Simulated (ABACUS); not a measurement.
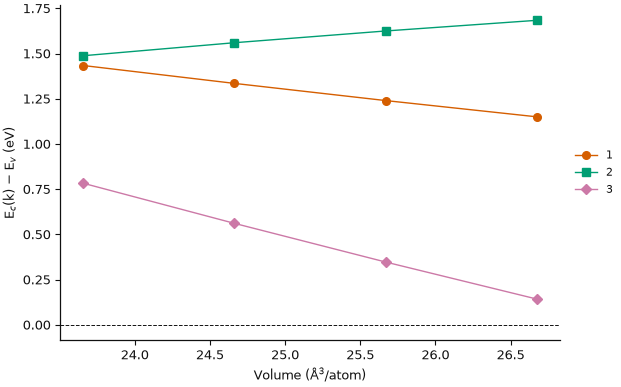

Lowest conduction level at each named k point, counted from the valence-band top at Γ. The curves are numbered.

System: zincblende InP, space group F-43m (No. 216), 2 atoms in the primitive cell. The cell is scaled uniformly. ABACUS; LDA, GBRV ultrasoft 1.5 LDA, no spin polarisation, no spin-orbit coupling, 6×6×6 k mesh, 544 eV cutoff.

Question: Which curve belongs to which k point: L, X and Γ?

Answer: 1 is L; 2 is X; 3 is Γ. Γ falls by 0.64 eV, L falls by 0.28 eV and X rises by 0.19 eV.

Question: Which of these conduction levels is lowest, and does that change?

Answer: The lowest is the one at Γ, over the whole range, so among these points the gap stays direct.

Spin-orbit coupling is left out, which matters for In. LDA, GGA and most meta-GGA functionals understate gaps.

Cost: 4 timed runs behind this (LDA equation of state; inputs of 2 atoms) took 11 to 15 s of wall time each, on 4 MPI ranks of Intel Xeon 6975P-C (Granite Rapids). Launch command: `OMP_NUM_THREADS=1 mpirun -np 4 abacus > log`. The hosts were shared with other jobs.
